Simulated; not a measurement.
# ZrSeS: crystal structure

ZrSeS in the trigonal space group P3m1, a = 3.646 Å and c = 5.819 Å. The picture shows the structure after relaxing cell and atoms with LDA.

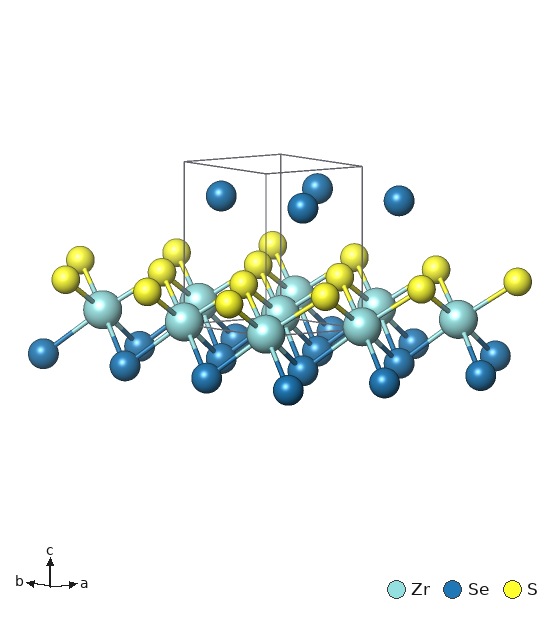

The frame is the conventional cell. Atoms beyond the cell are drawn where they complete the neighbours of those inside.

## Read from the plot

1. How many S or Se atoms surround each Zr, and how are they arranged?
2. And seen from Se: to which atoms is it bound?
3. And seen from S: to which atoms is it bound?

## Answers

1. Three S and three Se, at the corners of an octahedron, three at 2.53 Å and three at 2.66 Å.
2. To three Zr.
3. To three Zr.

Whether ZrSeS takes this structure at room conditions isn't tested here.

Run time: 41 s on 2 threads of Intel Xeon Platinum 8581C at 2.10GHz (Emerald Rapids), shared host (cell relaxation, LDA, ZrSeS, 3 atoms, k-mesh 12×12×6, cutoff 420 eV).
